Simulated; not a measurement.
# CaMg3: single points about a listed cell

Aim: see how energy, forces, stress and gap of CaMg3 answer to further strains and shifts, distortions that keep the symmetry, other functionals. Nothing is relaxed unless a step says so.

Computed with an electronic-structure code (DFT PBEsol, scalar-relativistic, plane waves, PAW, unless a step's input says otherwise).

## (1) The structure to begin with

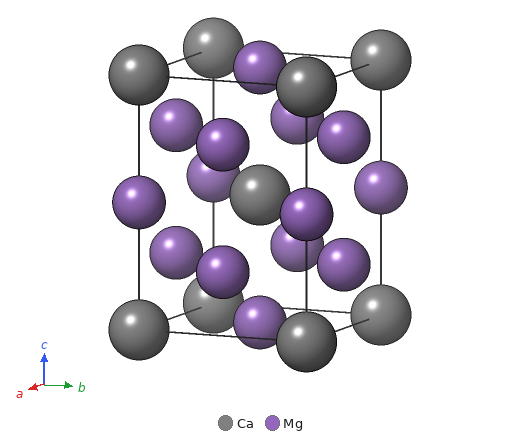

The starting structure, seen slightly off an axis (calcium grey, magnesium purple). Atoms on the faces are drawn again on the opposite ones. The cell drawn here is the conventional one.

Coordinates:

```cif
data_structure
_symmetry_space_group_name_H-M 'I4/mmm'
_symmetry_Int_Tables_number 139
_cell_length_a 5.2695
_cell_length_b 5.2695
_cell_length_c 7.4252
_cell_angle_alpha 90.000
_cell_angle_beta 90.000
_cell_angle_gamma 90.000
_cell_volume 206.18
loop_
_atom_site_label
_atom_site_type_symbol
_atom_site_symmetry_multiplicity
_atom_site_Wyckoff_symbol
_atom_site_fract_x
_atom_site_fract_y
_atom_site_fract_z
_atom_site_occupancy
Ca1 Ca 2 a 0.00000 0.00000 0.00000 1
Mg1 Mg 2 b 0.00000 0.00000 0.50000 1
Mg2 Mg 4 d 0.50000 0.00000 0.25000 1
```

The structure comes from the Materials Project (structure only).

## (2) A distortion that keeps the symmetry

What differs from the listed cell: strain xx, yy, zz, yz, xz, xy = +1.2, +1.2, -4.8, +0.0, +0.0, +0.0 %.

Contents of input.yaml:

```yaml
crystal:
  lattice:
    - [-2.6656586021, 2.6656586021, 3.5334000883]
    - [2.6656586021, -2.6656586021, 3.5334000883]
    - [2.6656586021, 2.6656586021, -3.5334000883]
  atoms:
    - { symbol: Ca, position: [0.0, 0.0, 0.0] }
    - { symbol: Mg, position: [0.5, 0.5, 0.0] }
    - { symbol: Mg, position: [0.25, 0.75, 0.5] }
    - { symbol: Mg, position: [0.75, 0.25, 0.5] }
basis:
  ecutwfc: 420
kpoints:
  mp_grid: { grid: [12, 12, 12] }
hamiltonian:
  xc: pbesol
scf:
  occupations: { method: gaussian, width: 0.1 }
output:
  forces: true
  stress: true
  eigenvalues: true
```

Command:

```bash
dft run input.yaml --threads 1 --pin off --max-ram 1331MiB --backend cpu --events-out ev --progress --plain --runs-dir out
```

The program printed, shortened:

```text
Warning: RAYON_NUM_THREADS=1 ignored (pool sized by the plan → 1); use --threads N
[...]
Pseudopotentials: kind: paw
Pseudopotential: Ca, paw, valence charge 10, recommended cutoff 420 eV (normal), Ca.paw
Pseudopotential: Mg, paw, valence charge 10, recommended cutoff 420 eV (normal), Mg.paw
Functional definition: PBEsol
[...]
Crystal: 4 atoms, lattice volume = 100.430 Å³
Basis set: ecut = 420 eV, 1987 PW (Γ), exchange–correlation on 72×72×72 points (8 copies of the dense FFT grid, shifted against one another)
Bands: 24, of which v1, the nominal top of the filled ones, is band 20 counted from 1 (19 counted from 0)
Symmetry: 16 space group operations
Space group: I4/mmm (ITA 139), of the structure as read, at distance tolerance 4.6e-5 Å
k-points: 163 of 1728
[...]
SCF iter   1: F=—  HF=-7530.124892 eV  |F-HF|=—  |Δ(HF+E_count)|=         —  Δρ=2.25e-3  dr2=5.62e-3  ethr=1.77e-3  ⟨swp⟩=7.0  Hψ=19900  notcnv=0
[...]
SCF iter   6: F=-7530.121554 eV  HF=-7530.121554 eV  |F-HF|=8.76e-8  |Δ(HF+E_count)|=   9.14e-8  Δρ=7.93e-6  dr2=9.94e-8  ethr=2.50e-10  ⟨swp⟩=4.1  Hψ=18594  notcnv=0
[...]
SCF converged after 6 iterations
Free energy (F): -7530.121554 eV
[...]
E sigma→0 (E₀):  -7530.116419 eV
Entropy (-TS):   -0.010268 eV (-2.567 meV/atom)
Fermi energy:    5.889630 eV
[...]
--- Forces (eV/Å), atoms counted from 1 ---
  atom   1  Ca    -0.00000000     0.00000000     0.00000000
  atom   2  Mg     0.00000000     0.00000000     0.00000000
  atom   3  Mg     0.00000000    -0.00000000     0.00000000
  atom   4  Mg     0.00000000    -0.00000000     0.00000000
[...]
--- Stress (GPa, compression-positive) ---
        0.103316      -0.000000      -0.000000
       -0.000000       0.103316      -0.000000
        0.000000       0.000000       1.330127
  P = ⅓ Tr σ = 0.5123 GPa (5.123 kbar)
--- Band table (eV; the first three rows and the last of 163) ---
  k-point 0: bands = ["-69.5664", "-69.5660", "-69.4414", "-36.5106", "-36.5106", "-36.5096", "-36.5093", "-36.5093", "-36.5051", "-36.3831", "-36.3799", "-36.3799", "-35.1085", "-16.2452", "-16.2452", "-16.2336", "-0.1932", "6.0355", "6.0742", "6.0742", "7.6204", "7.8322", "7.8322", "7.8478"]
[...]
```

It took 38 s on 1 thread of an x86-64 CPU, shared host; peak memory 0.56 GiB.

## (3) Variant: xc lda, chi_scale 0.1, ecutwfc left out

input.yaml: that of step 2 with these lines changed.

```diff
@@ -10,4 +10,2 @@
     - { symbol: Mg, position: [0.75, 0.25, 0.5] }
-basis:
-  ecutwfc: 420
 kpoints:
@@ -15,8 +13,9 @@
 hamiltonian:
-  xc: pbesol
+  xc: lda
 scf:
   occupations: { method: gaussian, width: 0.1 }
+  initial_density: { chi_scale: 0.1 }
 output:
   forces: true
+  eigenvalues: true
   stress: true
-  eigenvalues: true
```

Command:

```bash
dft run input.yaml --threads 1 --pin off --max-ram 1331MiB --backend cpu --events-out ev --progress --plain --runs-dir out
```

The program printed, shortened:

```text
Warning: RAYON_NUM_THREADS=1 ignored (pool sized by the plan → 1); use --threads N
[...]
Pseudopotentials: kind: paw
Pseudopotential: Ca, paw, valence charge 10, recommended cutoff 420 eV (normal), Ca.paw
Pseudopotential: Mg, paw, valence charge 10, recommended cutoff 420 eV (normal), Mg.paw
Functional definition: SPW92
[...]
Crystal: 4 atoms, lattice volume = 100.430 Å³
Basis set: ecut = 420 eV, 1987 PW (Γ)
Bands: 24, of which v1, the nominal top of the filled ones, is band 20 counted from 1 (19 counted from 0)
Symmetry: 16 space group operations
Space group: I4/mmm (ITA 139), of the structure as read, at distance tolerance 4.6e-5 Å
k-points: 163 of 1728
[...]
SCF iter   1: F=—  HF=-7478.165602 eV  |F-HF|=—  |Δ(HF+E_count)|=         —  Δρ=2.29e-2  dr2=1.18e0  ethr=3.10e-3  ⟨swp⟩=7.4  Hψ=21057  notcnv=0
[...]
SCF iter   8: F=-7477.703711 eV  HF=-7477.703711 eV  |F-HF|=3.86e-9  |Δ(HF+E_count)|=   2.67e-8  Δρ=2.14e-6  dr2=8.07e-9  ethr=2.50e-10  ⟨swp⟩=6.0  Hψ=15898  notcnv=0
[...]
SCF converged after 8 iterations
Free energy (F): -7477.703711 eV
[...]
E sigma→0 (E₀):  -7477.698441 eV
Entropy (-TS):   -0.010541 eV (-2.635 meV/atom)
Fermi energy:    5.742790 eV
[...]
--- Forces (eV/Å), atoms counted from 1 ---
  atom   1  Ca    -0.00000000     0.00000000    -0.00000000
  atom   2  Mg     0.00000000     0.00000000    -0.00000000
  atom   3  Mg     0.00000000     0.00000000     0.00000000
  atom   4  Mg     0.00000000     0.00000000     0.00000000
[...]
--- Stress (GPa, compression-positive) ---
       -1.389025       0.000000       0.000000
        0.000000      -1.389025      -0.000000
       -0.000000       0.000000      -0.276839
  P = ⅓ Tr σ = -1.0183 GPa (-10.183 kbar)
--- Band table (eV; the first three rows and the last of 163) ---
  k-point 0: bands = ["-69.3937", "-69.3934", "-69.2890", "-36.8227", "-36.8227", "-36.8219", "-36.8214", "-36.8214", "-36.8174", "-36.7152", "-36.7124", "-36.7124", "-35.0715", "-16.3689", "-16.3689", "-16.3573", "-0.3318", "5.8783", "5.9193", "5.9193", "7.4543", "7.6632", "7.7089", "7.7089"]
[...]
```

Wall time 41 s (1 thread of an x86-64 CPU, shared host); peak memory 0.53 GiB.

```
    run     ending   energy change  pressure (GPa)  gap (eV)  force (eV/Å)  cycles  time
 step 2  converged               -             0.5      0.00          0.00       6  38 s
variant  converged  not comparable            -1.0      0.00          0.00       8  41 s
```

A change of functional puts the total energy on another scale; the pressure goes from 0.5 to -1.0 GPa. At this fixed cell a lower pressure means that this functional prefers a smaller volume than the reference.

## (4) A change within the space group

What differs from the listed cell: strain xx, yy, zz, yz, xz, xy = +3.5, +3.5, +5.0, +0.0, +0.0, +0.0 %.

input.yaml: that of step 2 with these lines changed.

```diff
@@ -2,5 +2,5 @@
   lattice:
-    - [-2.6656586021, 2.6656586021, 3.5334000883]
-    - [2.6656586021, -2.6656586021, 3.5334000883]
-    - [2.6656586021, 2.6656586021, -3.5334000883]
+    - [-2.7280232044, 2.7280232044, 3.8997230861]
+    - [2.7280232044, -2.7280232044, 3.8997230861]
+    - [2.7280232044, 2.7280232044, -3.8997230861]
   atoms:
@@ -13,3 +13,3 @@
 kpoints:
-  mp_grid: { grid: [12, 12, 12] }
+  mp_grid: { grid: [10, 10, 10] }
 hamiltonian:
```

Command:

```bash
dft run input.yaml --threads 1 --pin off --max-ram 1331MiB --backend cpu --events-out ev --progress --plain --runs-dir out
```

The program printed, shortened:

```text
Warning: RAYON_NUM_THREADS=1 ignored (pool sized by the plan → 1); use --threads N
[...]
Pseudopotentials: kind: paw
Pseudopotential: Ca, paw, valence charge 10, recommended cutoff 420 eV (normal), Ca.paw
Pseudopotential: Mg, paw, valence charge 10, recommended cutoff 420 eV (normal), Mg.paw
Functional definition: PBEsol
[...]
Crystal: 4 atoms, lattice volume = 116.089 Å³
Basis set: ecut = 420 eV, 2245 PW (Γ), exchange–correlation on 80×80×80 points (8 copies of the dense FFT grid, shifted against one another)
Bands: 24, of which v1, the nominal top of the filled ones, is band 20 counted from 1 (19 counted from 0)
Symmetry: 16 space group operations
Space group: I4/mmm (ITA 139), of the structure as read, at distance tolerance 4.9e-5 Å
k-points: 102 of 1000
[...]
SCF iter   1: F=—  HF=-7529.980737 eV  |F-HF|=—  |Δ(HF+E_count)|=         —  Δρ=1.68e-3  dr2=3.37e-3  ethr=1.77e-3  ⟨swp⟩=7.3  Hψ=12683  notcnv=0
[...]
SCF iter   6: F=-7529.978557 eV  HF=-7529.978557 eV  |F-HF|=4.86e-8  |Δ(HF+E_count)|=   2.18e-7  Δρ=6.06e-6  dr2=5.74e-8  ethr=2.50e-10  ⟨swp⟩=4.2  Hψ=11470  notcnv=0
[...]
SCF converged after 6 iterations
Free energy (F): -7529.978557 eV
[...]
E sigma→0 (E₀):  -7529.971992 eV
Entropy (-TS):   -0.013129 eV (-3.282 meV/atom)
Fermi energy:    4.806746 eV
[...]
--- Forces (eV/Å), atoms counted from 1 ---
  atom   1  Ca    -0.00000000     0.00000000     0.00000000
  atom   2  Mg     0.00000000     0.00000000     0.00000000
  atom   3  Mg     0.00000000     0.00000000     0.00000000
  atom   4  Mg    -0.00000000    -0.00000000    -0.00000000
[...]
--- Stress (GPa, compression-positive) ---
       -3.163323      -0.000000       0.000000
       -0.000000      -3.163323      -0.000000
        0.000000      -0.000000      -3.259974
  P = ⅓ Tr σ = -3.1955 GPa (-31.955 kbar)
--- Band table (eV; the first three rows and the last of 102) ---
[... band rows left out ...]
[...]
```

Run time: 27 s. Hardware: 1 thread of an x86-64 CPU, shared host; peak memory 0.52 GiB.

## (5) A distortion that keeps the symmetry

Against the listed cell: strain xx, yy, zz, yz, xz, xy = -4.5, -4.5, +1.5, +0.0, +0.0, +0.0 %.

input.yaml: that of step 4 with these lines changed.

```diff
@@ -2,5 +2,5 @@
   lattice:
-    - [-2.7280232044, 2.7280232044, 3.8997230861]
-    - [2.7280232044, -2.7280232044, 3.8997230861]
-    - [2.7280232044, 2.7280232044, -3.8997230861]
+    - [-2.5171375783, 2.5171375783, 3.7696333137]
+    - [2.5171375783, -2.5171375783, 3.7696333137]
+    - [2.5171375783, 2.5171375783, -3.7696333137]
   atoms:
```

Command:

```bash
dft run input.yaml --threads 1 --pin off --max-ram 1331MiB --backend cpu --events-out ev --progress --plain --runs-dir out
```

The program printed, shortened:

```text
Warning: RAYON_NUM_THREADS=1 ignored (pool sized by the plan → 1); use --threads N
[...]
Pseudopotentials: kind: paw
Pseudopotential: Ca, paw, valence charge 10, recommended cutoff 420 eV (normal), Ca.paw
Pseudopotential: Mg, paw, valence charge 10, recommended cutoff 420 eV (normal), Mg.paw
Functional definition: PBEsol
[...]
Crystal: 4 atoms, lattice volume = 95.537 Å³
Basis set: ecut = 420 eV, 1873 PW (Γ), exchange–correlation on 72×72×72 points (8 copies of the dense FFT grid, shifted against one another)
Bands: 24, of which v1, the nominal top of the filled ones, is band 20 counted from 1 (19 counted from 0)
Symmetry: 16 space group operations
Space group: I4/mmm (ITA 139), of the structure as read, at distance tolerance 4.6e-5 Å
k-points: 102 of 1000
[...]
SCF iter   1: F=—  HF=-7530.088294 eV  |F-HF|=—  |Δ(HF+E_count)|=         —  Δρ=2.43e-3  dr2=6.19e-3  ethr=1.77e-3  ⟨swp⟩=7.0  Hψ=12206  notcnv=0
[...]
SCF iter   6: F=-7530.084637 eV  HF=-7530.084637 eV  |F-HF|=6.33e-8  |Δ(HF+E_count)|=   7.03e-8  Δρ=7.22e-6  dr2=8.95e-8  ethr=2.50e-10  ⟨swp⟩=6.4  Hψ=10582  notcnv=0
[...]
SCF converged after 6 iterations
Free energy (F): -7530.084637 eV
[...]
E sigma→0 (E₀):  -7530.079000 eV
Entropy (-TS):   -0.011275 eV (-2.819 meV/atom)
Fermi energy:    6.285796 eV
[...]
--- Forces (eV/Å), atoms counted from 1 ---
  atom   1  Ca    -0.00000000     0.00000000     0.00000000
  atom   2  Mg     0.00000000     0.00000000     0.00000000
  atom   3  Mg     0.00000000     0.00000000     0.00000000
  atom   4  Mg     0.00000000     0.00000000     0.00000000
[...]
--- Stress (GPa, compression-positive) ---
        2.626521       0.000000       0.000000
        0.000000       2.626521       0.000000
        0.000000       0.000000       1.639484
  P = ⅓ Tr σ = 2.2975 GPa (22.975 kbar)
--- Band table (eV; the first three rows and the last of 102) ---
[... band rows left out ...]
[...]
```

It took 23 s on 1 thread of an x86-64 CPU, shared host; peak memory 0.47 GiB.

## (6) The same system, input altered

input.yaml: that of step 5 with these lines changed.

```diff
@@ -18,5 +18,8 @@
   occupations: { method: gaussian, width: 0.1 }
+  max_iter: 60
 output:
   forces: true
+  eigenvalues: true
   stress: true
-  eigenvalues: true
+magnetization:
+  spin_polarized: 2.5
```

Command:

```bash
dft run input.yaml --threads 1 --pin off --max-ram 1331MiB --backend cpu --events-out ev --progress --plain --runs-dir out
```

The program printed:

```text
Error: YAML parse error: error: line 25 column 19: invalid boolean (strict mode expects true/false)
  --> <input>:25:19
   |
23 |   stress: true
24 | magnetization:
25 |   spin_polarized: 2.5
   |                   ^ invalid boolean (strict mode expects true/false)
```

Run time: 0.05 s. Hardware: 1 thread, shared host; peak memory 0.05 GiB.

## (7) What went wrong

The program refused the input before any cycle. Its message: «line 25 column 19: invalid boolean (strict mode expects true/false)»

Look at the input: magnetization.spin_polarized is 2.5. The parser can't turn the typed value into what the key holds.

The cure: delete magnetization.spin_polarized (the default then holds).

## (8) Another functional, on a distorted cell: r2SCAN

Against the listed cell: strain xx, yy, zz, yz, xz, xy = -0.3, -0.3, -0.3, +0.0, +0.0, +0.0 %.

Contents of input.yaml:

```yaml
crystal:
  lattice:
    - [-2.6269540813, 2.6269540813, 3.7016183413]
    - [2.6269540813, -2.6269540813, 3.7016183413]
    - [2.6269540813, 2.6269540813, -3.7016183413]
  atoms:
    - { symbol: Ca, position: [0.0, 0.0, 0.0] }
    - { symbol: Mg, position: [0.5, 0.5, 0.0] }
    - { symbol: Mg, position: [0.25, 0.75, 0.5] }
    - { symbol: Mg, position: [0.75, 0.25, 0.5] }
basis:
  ecutwfc: 500
kpoints:
  mp_grid: { grid: [12, 12, 12] }
hamiltonian:
  xc: r2scan
scf:
  occupations: { method: gaussian, width: 0.1 }
output:
  forces: true
  stress: true
  eigenvalues: true
```

Command:

```bash
dft run input.yaml --threads 1 --pin off --max-ram 1331MiB --backend cpu --events-out ev --progress --plain --runs-dir out
```

The program printed, shortened:

```text
Warning: RAYON_NUM_THREADS=1 ignored (pool sized by the plan → 1); use --threads N
[...]
Pseudopotentials: kind: paw
Pseudopotential: Ca, paw, valence charge 10, recommended cutoff 500 eV (meta_gga), Ca.paw
Pseudopotential: Mg, paw, valence charge 10, recommended cutoff 500 eV (meta_gga), Mg.paw
Functional definition: r2SCAN
[...]
Crystal: 4 atoms, lattice volume = 102.178 Å³
Basis set: ecut = 500 eV, 2637 PW (Γ), exchange–correlation on 160×160×160 points (64 copies of the dense FFT grid, shifted against one another)
Bands: 24, of which v1, the nominal top of the filled ones, is band 20 counted from 1 (19 counted from 0)
Symmetry: 16 space group operations
Space group: I4/mmm (ITA 139), of the structure as read, at distance tolerance 4.7e-5 Å
k-points: 163 of 1728
[...]
SCF iter   1: F=—  HF=-7601.065739 eV  |F-HF|=—  |Δ(HF+E_count)|=         —  Δρ=6.94e-3  dr2=3.42e-2  dr2_τ=3.34e-3  ethr=1.77e-3  ⟨swp⟩=7.0  Hψ=18735  notcnv=0
[...]
SCF iter   7: F=-7601.112664 eV  HF=-7601.112664 eV  |F-HF|=1.03e-8  |Δ(HF+E_count)|=   8.44e-8  Δρ=4.80e-6  dr2=3.98e-8  dr2_τ=5.35e-10  ethr=2.50e-10  ⟨swp⟩=4.0  Hψ=12314  notcnv=0
[...]
SCF converged after 7 iterations
Free energy (F): -7601.112664 eV
[...]
E sigma→0 (E₀):  -7601.108325 eV
Entropy (-TS):   -0.008678 eV (-2.169 meV/atom)
Fermi energy:    5.821011 eV
[...]
--- Forces (eV/Å), atoms counted from 1 ---
  atom   1  Ca    -0.00000000     0.00000000     0.00000000
  atom   2  Mg     0.00000000     0.00000000     0.00000000
  atom   3  Mg     0.00000000     0.00000000    -0.00000000
  atom   4  Mg    -0.00000000     0.00000000     0.00000000
[...]
--- Stress (GPa, compression-positive) ---
        0.513985      -0.000000       0.000000
       -0.000000       0.513985      -0.000000
        0.000000      -0.000000       0.582960
  P = ⅓ Tr σ = 0.5370 GPa (5.370 kbar)
--- Band table (eV; the first three rows and the last of 163) ---
[... band rows left out ...]
[...]
```

It took 87 s on 1 thread of an x86-64 CPU, shared host; peak memory 0.9 GiB.

(Part 1 of 2 ends here.)
